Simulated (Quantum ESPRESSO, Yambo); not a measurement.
# Quasiparticle gap of AlAs (F-43m) in Yambo, part 3 of 3

Aim: the G0W0 gap of AlAs (F-43m) on PBE, step by step.

Quantum ESPRESSO 7.5 and Yambo 5.3.0; PBE and many-body steps on it, plane waves. Known limits of the many-body steps: not at the basis limit; exchange with frozen shells missing; no spin-orbit coupling; coarse k mesh.

So far. Step 3 (Bands along the symmetry lines): The gap is 1.436 eV, as in the run before at this level. Step 4 (Empty states on the mesh, 4×4×4 mesh, 300 bands): On this mesh the gap is 1.436 eV.

### 6. Screening and self-energy, 4×4×4 mesh, 300 bands, screening to 217.7 eV

G0W0 replaces the xc potential by the self-energy, built once from these orbitals. Only a window of levels is corrected, while the sums run over the empty bands that the input names.

This step: G0W0 on PBE, plane waves, norm-conserving pseudopotentials.

File gw3.in:

```
HF_and_locXC
gw0
dyson
ppa
em1d
rim_cut
RandQpts= 1000000
RandGvec= 1 RL
EXXRLvcs= 76 Ry
VXCRLvcs= 304 Ry
Chimod= "HARTREE"
% BndsRnXp
 1 | 300 |
%
NGsBlkXp= 16 Ry
% LongDrXp
 1 | 1 | 1 |
%
% GbndRnge
 1 | 300 |
%
DysSolver= "n"
ExtendOut
PPAPntXp= 27.21138 eV
% QPkrange
 1 | 1 | 8 | 11 |
 7 | 7 | 8 | 11 |
%
```

The run is started by

```console
$ OMP_NUM_THREADS=1 mpirun -n 4 yambo -F gw3.in -J gw3 -C gw3 > gw3.log
```

Output:

```text
 Yambo, version 5.3.0

 [02] CORE Variables Setup
 =========================

  [... cell, symmetries and grids as in the set-up ...]

  [02.05] Energies & Occupations
  ==============================

  [X] === General ===
  [X] Electronic Temperature                        :  0.000000  0.000000 [eV K]
  [X] Bosonic    Temperature                        :  0.000000  0.000000 [eV K]
  [X] Finite Temperature mode                       : no
  [X] El. density                                   :  0.39692E+24 [cm-3]
  [X] Fermi Level                                   :  6.505537 [eV]

  [X] === Gaps and Widths ===
  [X] Conduction Band Min                           :  1.436385 [eV]
  [X] Valence Band Max                              :  0.000000 [eV]
  [X] Filled Bands                                  :   9
  [X] Empty Bands                                   :   10  300
  [X] Direct Gap                                    :  2.044983 [eV]
  [X] Direct Gap localized at k                     :  1
  [X] Indirect Gap                                  :  1.436385 [eV]
  [X] Indirect Gap between kpts                     :   1   7
  [X] Last valence band width                       :  2.822646 [eV]
  [X] 1st conduction band width                     :  2.893489 [eV]

 [03] Transferred momenta grid and indexing
 ==========================================

 IBZ Q-points                                      :   8
 BZ  Q-points                                      :   64

 K/Q-points units:
 rlu = crystal or reduced units; cc = cartesian coordinates; iku = interal k-units

 Q [1]          [rlu]:  0.000000  0.000000  0.000000
 Q [2]          [rlu]:  0.81056E-17  0.81056E-17  0.25000
 Q [3]          [rlu]: -0.16211E-16 -0.16211E-16 -0.50000
 Q [4]          [rlu]: -0.97223E-17  0.25000      0.25000
 Q [5]          [rlu]:  0.15221E-16  0.25000      0.50000
 Q [6]          [rlu]: -0.71722E-16  0.25000     -0.25000
 Q [7]          [rlu]:  0.19445E-16 -0.50000     -0.50000
 Q [8]          [rlu]:  0.250000 -0.500000 -0.250000

 [04] Coloumb potential Random Integration (RIM)
 ===============================================

  [04.01] RIM initialization
  ==========================

  * Diagonal components only detected *

  8 x (sBL volume)        :  0.101316 [a.u.]
  sBZ random points       :  1000000
  Points outside the sBZ  :   7968281
  RL volume               :  0.810531 [a.u.]
  Integrated volume       :  0.813757 [a.u.]

  [04.02] RIM integrals
  =====================

  Gamma point sphere radius             :  0.084562 [a.u.]
  Points outside the sphere             :   800476
  [Int_sBZ(q=0) 1/q^2]*(Vol_sBZ)^(-1/3) =:  7.776341
                                 should be <:  7.795600

  Summary of Coulomb integrals for non-metallic bands |Q|[au] RIM/Bare

  Q [1] 0.100000E-4 0.997530 * Q [2] 0.254334 1.068862
  Q [4] 0.293679 1.067204 * Q [6] 0.415325 1.029264
  Q [5] 0.487012 1.022872 * Q [3] 0.508667 1.020326
  Q [7] 0.587358 1.017560 * Q [8] 0.656687 1.014592

 [05] Dipoles
 ============

  [05.01] Setup: observables and procedures
  =========================================

 [06] Dynamic Dielectric Matrix (PPA)
 ====================================

 [WR./gw3//ndb.pp]---------------------------------------------------------------
  Brillouin Zone Q/K grids (IBZ/BZ)                :    8   64    8   64
  RL vectors                                       :   4279 [WF]
  Coulomb cutoff potential                         : none
  Electronic Temperature                           :  0.000000 [K]
  Bosonic    Temperature                           :  0.000000 [K]
  PPA    diel. fun.  energies                      : Perdew, Burke & Ernzerhof(X)+Perdew, Burke & Ernzerhof(C)
  wavefunctions                                    : Perdew, Burke & Ernzerhof(X)+Perdew, Burke & Ernzerhof(C)
  Global Gauge                                     : length
  X matrix size                                    :   339
  X band range                                     :    1  300
  X e/h energy range                               : -1.000000 -1.000000 [eV]
  X Time ordering                                  : R
  X Hxc Kernel                                     : HARTREE
  X Drude frequency                                :  0.000000  0.000000
  X poles                                          :  100.0000 [o/o]
  RL vectors in the sum                            :   4279
  [r,Vnl] included                                 : yes
  Field direction                                  :  0.577350E-5  0.577350E-5  0.577350E-5
  BZ energy Double Grid                            : no
  BZ energy DbGd points                            : 0
  BZ Q point size factor                           : -1.000000
  X Optical Averaged directions                    : none

 [07] Local Exchange-Correlation + Non-Local Fock
 ================================================

 [VXC] Plane waves :  27317
 [EXS] Plane waves :   3527

 QP @ state[ 1 ] K range:  1  1
 QP @ state[ 1 ] b range:   8  11
 QP @ state[ 2 ] K range:   7   7
 QP @ state[ 2 ] b range:   8  11

 [xc] Functional : Perdew, Burke & Ernzerhof(X)+Perdew, Burke & Ernzerhof(C)
 [xc] LIBXC used to calculate xc functional
  PP Number of Atomic Species                      :  2
  NLCC RL compoments                               :  27317
  PP Number of Atomic Species                      :  2
  NLCC RL compoments                               :  27317

 [xc] E_xc :  -11.78303 [Ha]
      E_xc :  -23.56606 [Ry]

  Local XC kind (lXC) : Perdew, Burke & Ernzerhof(X)+Perdew, Burke & Ernzerhof(C)
  Non-Local XC kind (nlXC) : Hartree-Fock

  Corrections @ K [1] :  [eV]
 <8|nlXC|8> = -15.18115  0.56578E-17 <8|lXC|8> = -12.47958 -0.18882E-15
 <9|nlXC|9> = -15.18119  0.85597E-17 <9|lXC|9> = -12.47958 -0.18882E-15
 <10|nlXC|10> = -7.646070  0.62677E-17 <10|lXC|10> = -11.50547  0.11801E-16
 <11|nlXC|11> = -4.905971 -0.46906E-17 <11|lXC|11> = -9.416382  0.94408E-16

  Corrections @ K [7] :  [eV]
 <8|nlXC|8> = -14.54787  0.12815E-16 <8|lXC|8> = -11.21427  0.47204E-16
 <9|nlXC|9> = -14.54786 -0.44628E-18 <9|lXC|9> = -11.21427 -0.23602E-16
 <10|nlXC|10> = -4.643998 -0.94592E-18 <10|lXC|10> = -8.298672  0.17702E-16
 <11|nlXC|11> = -5.133939 -0.87347E-18 <11|lXC|11> = -8.962423 -0.70806E-16

 [08] Dyson equation: Newton solver
 ==================================

  [08.01] G0W0 (W PPA)
  ====================

  [  GW  ] Bands range     :    1  300
  [GW/PPA] G damping       :  0.100000 [eV]

  QP @ state[ 1 ] K range:  1  1
  QP @ state[ 1 ] b range:   8  11
  QP @ state[ 2 ] K range:   7   7
  QP @ state[ 2 ] b range:   8  11

   Sc/G bands                                       :    1  300
   Sc/G damping                                     :  0.100000 ev
   Sc bands terminator                              : no
   Sx RL components                                 :   3527

   QP @ state[ 1 ] K range                          :  1  1
   QP @ state[ 1 ] b range                          :   8  11
   QP @ state[ 2 ] K range                          :   7   7
   QP @ state[ 2 ] b range                          :   8  11
   GF energies kind                                 : Perdew, Burke & Ernzerhof(X)+Perdew, Burke & Ernzerhof(C)
   GF WF`s kind                                     : Perdew, Burke & Ernzerhof(X)+Perdew, Burke & Ernzerhof(C)
   Xs energies kind                                 : Perdew, Burke & Ernzerhof(X)+Perdew, Burke & Ernzerhof(C)
   Xs WF`s kind                                     : Perdew, Burke & Ernzerhof(X)+Perdew, Burke & Ernzerhof(C)

 [11] Game Over & Game summary
```

This step gave:

```
G0W0 gap on the points computed              : 2.580 eV
starting gap on the mesh                     : 1.436 eV
k of the valence top                         : 0, 0, 0
k of the conduction bottom                   : 0, -0.5, -0.5
least direct G0W0 gap on the computed points : 3.134 eV
Z at the valence top                         : 0.7879
Z at the conduction bottom                   : 0.8052
```

The gap on the mesh goes from 1.44 eV to 2.58 eV, a correction of +1.14 eV.

Limits: finite bands, cutoff and mesh; exchange with frozen shells missing; no spin-orbit coupling; coarse k mesh. v1 is the top filled band, c1 the lowest empty one. Levels before and after the correction, in eV, zero at the valence-band top of each column:

```
           conduction bottom  valence top
Kohn-Sham               1.44         0.00
     G0W0               2.58         0.00
```

```
                         level  energy (eV)
Kohn-Sham              Γ v2-v1        0.000
Kohn-Sham                 Γ c1        2.045
Kohn-Sham                 Γ c2        4.294
Kohn-Sham  (0 -0.5 -0.5) v2-v1       -2.173
Kohn-Sham     (0 -0.5 -0.5) c1        1.436
Kohn-Sham     (0 -0.5 -0.5) c2        2.301
     G0W0              Γ v2-v1        0.000
     G0W0                 Γ c1        3.134
     G0W0                 Γ c2        5.615
     G0W0  (0 -0.5 -0.5) v2-v1       -2.168
     G0W0     (0 -0.5 -0.5) c1        2.580
     G0W0     (0 -0.5 -0.5) c2        3.548
```

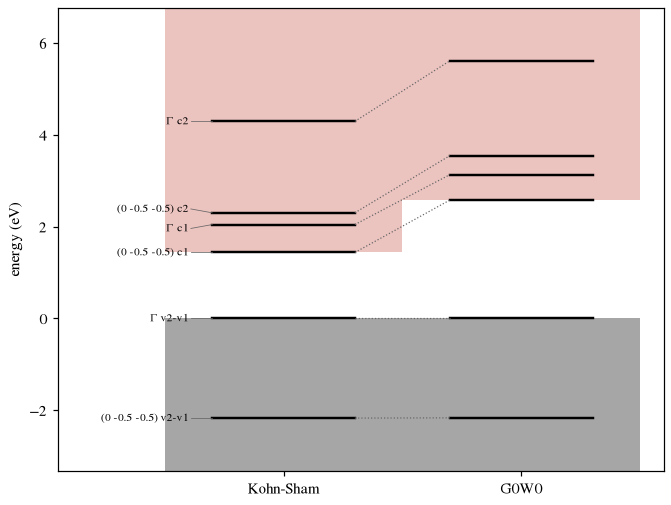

Levels before and after the correction. Shaded: valence and conduction bands.

### 7. Where the time went

Times are wall times on the hardware named with each run, good to a factor of about two.

```
                          step   time  memory (GiB)
                  ground state    6 s          0.24
bands along the symmetry lines    5 s          0.22
      empty states on the mesh   28 s          0.58
```

### 8. Outcome

```json
{
  "PBE gap": "1.44 eV, indirect",
  "G0W0 gap on the mesh": "2.58 eV",
  "GW settings": "4×4×4 mesh, 300 bands, screening to 217.7 eV, Godby-Needs plasmon pole",
  "known limits": "not at the basis limit; exchange with frozen shells missing; no spin-orbit coupling; coarse k mesh"
}
```

What this shows: G0W0 moves the gap on the mesh from 1.44 eV to 2.58 eV (+1.14 eV), with Z of 0.79 and 0.81 at the edges. Only 2 of the mesh's irreducible points were corrected, so a valley elsewhere could overtake. The dearest step here is «screening and self-energy». Against experiment, by G0W0@PBE: the direct gap of 3.13 eV lies +0.12 eV from the measured 3.018 eV (direct, 300 K, quoted 2023). An exciton line or allowed optical edge lies below the quasiparticle gap by the binding energy; a forbidden edge can push the onset above it. The calculation has static nuclei and no excitons; a measured gap holds zero-point and thermal motion, which mostly lowers it. Bands and cutoff are finite, so the gap is not at the basis limit. The miss can reach some tenths of an eV and take either sign; the mesh is an error of its own. In the G0W0 run levels were corrected at 2 k points alone, so a gap called «on the mesh» is the least over those, and an edge elsewhere would be missed. The 4×4×4 mesh is coarse for this cell, which bears on the long-range parts of exchange and screening. The norm-conserving file of at least one element keeps a d shell over frozen s and p shells of the same row. Exchange with those shells is missing from the self-energy, an error of 0.3 to 0.9 eV in cases checked, whose sign depends on which edge lies on those atoms. The many-body steps are scalar-relativistic: spin-orbit coupling is not in them.

[Paths, hosts, dates, memory and timing lines, banners, echoed tables and standing remarks are left out of the program output.]

[Logs are printed without paths, hosts, clocks, repeated set-up lines and the standing remarks that a program may print on its own settings, such as how far it seeks lower states.]

[Runs of the session that timed out or met a known fault of the program may be left out.]

[Hosts, paths, dates, database ids (printed as entryN), source tags and the programs' standing remarks are cut or masked in the printed files.]
